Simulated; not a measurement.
# The cluster B2Sb (doublet): a short trajectory

Aim: follow the cluster B2Sb (doublet) for 20 steps with a Langevin thermostat (300 K) and see how far bonds stretch and how energy moves between motion and potential.

Computed with an electronic-structure code, Gaussian basis. Level: PBE/def2-SVP.

**1. Structure used throughout**

The structure was relaxed beforehand with r2SCAN-D4/def2-TZVP. Sb takes the def2 core potential; no spin-orbit term is included.

3 atoms, charge 0, spin multiplicity 2.

Atoms are counted from 1 here; the program's logs count them from 0.

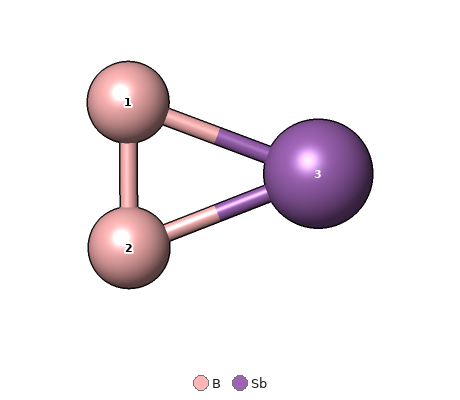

The geometry (boron pink, antimony purple); atoms are numbered from 1 in the order of the file.

**2. Dynamics**

Contents of in.yaml:

```yaml
crystal:
  periodic: [false, false, false]
  atoms:
    - {symbol: B, position_ang: [-0.252370, 0.981917, 0.040813]}
    - {symbol: B, position_ang: [-0.936930, -0.383519, -0.053636]}
    - {symbol: Sb, position_ang: [1.189300, -0.598399, 0.012823]}
basis:
  gaussian: {orbitals: def2-SVP}
magnetization: {spin_polarized: true, initial_magnetization: 1}
hamiltonian: {xc: {name: PBE}}
md: {timestep: 1 fs, n_steps: 20, ensemble: nvt_langevin, temperature: 300, initial_velocities: maxwell_boltzmann, friction: 0.01, seed: 923}
scf: {omitted_lower_state_checks: [starts]}
```

On the command line:

```
dft run in.yaml --threads 2 --pin off --events-out ev --progress --plain --max-ram 4352MiB
```

Log (excerpt; [...] marks lines left out):

```text
Functional definition: PBE
  name "PBE"
  cite "Perdew, Burke & Ernzerhof, Phys. Rev. Lett. 77, 3865 (1996) doi:10.1103/PhysRevLett.77.3865"
  parent pbe
[...]
624 factors; their error is unknown
[...]
mean field -7881.97584904 eV, -289.6572698571 hartree, gradient 1.6e-5 eV, S^2 0.815098; 0 other end points of the search recorded, 0 dependent functions left out
[...]
reference -7881.97587289 eV, -289.6572707336 hartree; 17, 16 occupied and 37, 38 virtual orbitals, 624 factors
md step     0: t =     0.00 fs  T =   200.0 K  F+E_penalty+E_count = -7881.97584904 eV  E_kin = 0.077556 eV  (36 SCF iters)
[...]
md step     5: t =     5.00 fs  T =   209.4 K  F+E_penalty+E_count = -7881.98530047 eV  E_kin = 0.081213 eV  (40 SCF iters)
[...]
md step    10: t =    10.00 fs  T =   196.4 K  F+E_penalty+E_count = -7881.98502386 eV  E_kin = 0.076166 eV  (41 SCF iters)
[...]
md step    15: t =    15.00 fs  T =   197.3 K  F+E_penalty+E_count = -7881.97679860 eV  E_kin = 0.076492 eV  (29 SCF iters)
[...]
md step    19: t =    19.00 fs  T =   202.9 K  F+E_penalty+E_count = -7881.98367456 eV  E_kin = 0.078683 eV  (19 SCF iters)
[...]
md step    20: t =    20.00 fs  T =   192.8 K  F+E_penalty+E_count = -7881.98604868 eV  E_kin = 0.074783 eV  (19 SCF iters)
Total energy: -7881.98607259 eV, -289.6576455655 hartree
Atom 0 at    -0.181822     1.040252    -0.100302 Å, force    -0.161234    -0.377314     0.020352 eV/Å
Atom 1 at    -0.964107    -0.319891    -0.032256 Å, force     0.147509     0.343935    -0.018537 eV/Å
Atom 2 at     1.192514    -0.602414     0.043218 Å, force     0.013725     0.033379    -0.001815 eV/Å
Dipole moment:     0.354494    -0.181677     0.021229 e Å
Checks for a lower state left out: starts
```

Run time: 11 s. Hardware: 2 threads of Intel Xeon 6975P-C, shared host.

**3. Frames and traces**

One row in 1; energies are counted from the first frame:

| time (fs) | T (K) | potential (meV) | B1–B2 (Å) |
| --- | --- | --- | --- |
| 0.0 | 200 | 0.0 | 1.530 |
| 1.0 | 236 | -1.0 | 1.531 |
| 2.0 | 236 | -3.0 | 1.533 |
| 3.0 | 238 | -5.1 | 1.535 |
| 4.0 | 236 | -7.3 | 1.538 |
| 5.0 | 209 | -9.5 | 1.541 |
| 6.0 | 212 | -11.3 | 1.546 |
| 7.0 | 210 | -12.6 | 1.552 |
| 8.0 | 215 | -12.8 | 1.559 |
| 9.0 | 182 | -11.5 | 1.566 |
| 10.0 | 196 | -9.2 | 1.573 |
| 11.0 | 156 | -6.5 | 1.579 |
| 12.0 | 155 | -4.0 | 1.583 |
| 13.0 | 198 | -2.2 | 1.585 |
| 14.0 | 220 | -1.2 | 1.587 |
| 15.0 | 197 | -0.9 | 1.587 |
| 16.0 | 164 | -1.3 | 1.586 |
| 17.0 | 180 | -2.7 | 1.584 |
| 18.0 | 202 | -5.2 | 1.581 |
| 19.0 | 203 | -7.8 | 1.576 |
| 20.0 | 193 | -10.2 | 1.571 |

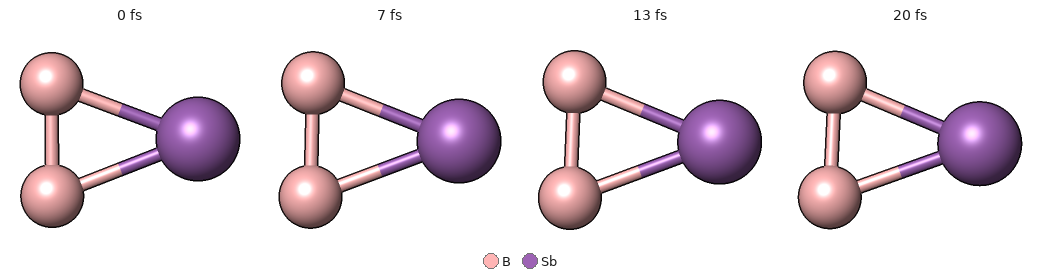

Four frames; sticks are those of the first frame.

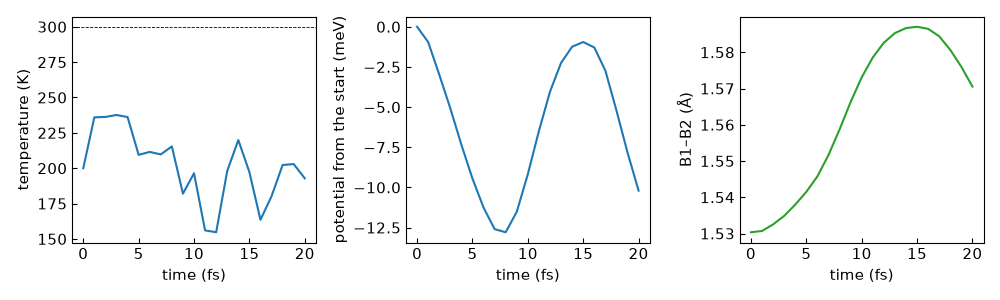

Temperature (the set value dashed), potential energy and the bond that swings most.

Positions (Å) and forces (eV/Å) at 20.0 fs:

```xyz
3

B    -0.182    1.040   -0.100   -0.161   -0.377    0.020
B    -0.964   -0.320   -0.032    0.148    0.344   -0.019
Sb    1.193   -0.602    0.043    0.014    0.033   -0.002
```

**4. What came out**

| quantity | value |
| --- | --- |
| length | 20 steps of 1.0 fs |
| temperature, first and last frame | 200, 193 K |
| temperature, second half | mean 188 K, from 155 to 220 K |
| swing of the potential | 13 meV |
| range of B1–B2 | 1.530 to 1.587 Å |

What this shows: The temperature starts at 200 K and ranges from 155 to 238 K; in so small a system it swings widely. The first value differs from the one set because the log counts other degrees of freedom than the draw of velocities did. B1–B2 swings most, by 0.06 Å; no bond breaks. A run of 20 fs gives no averages.
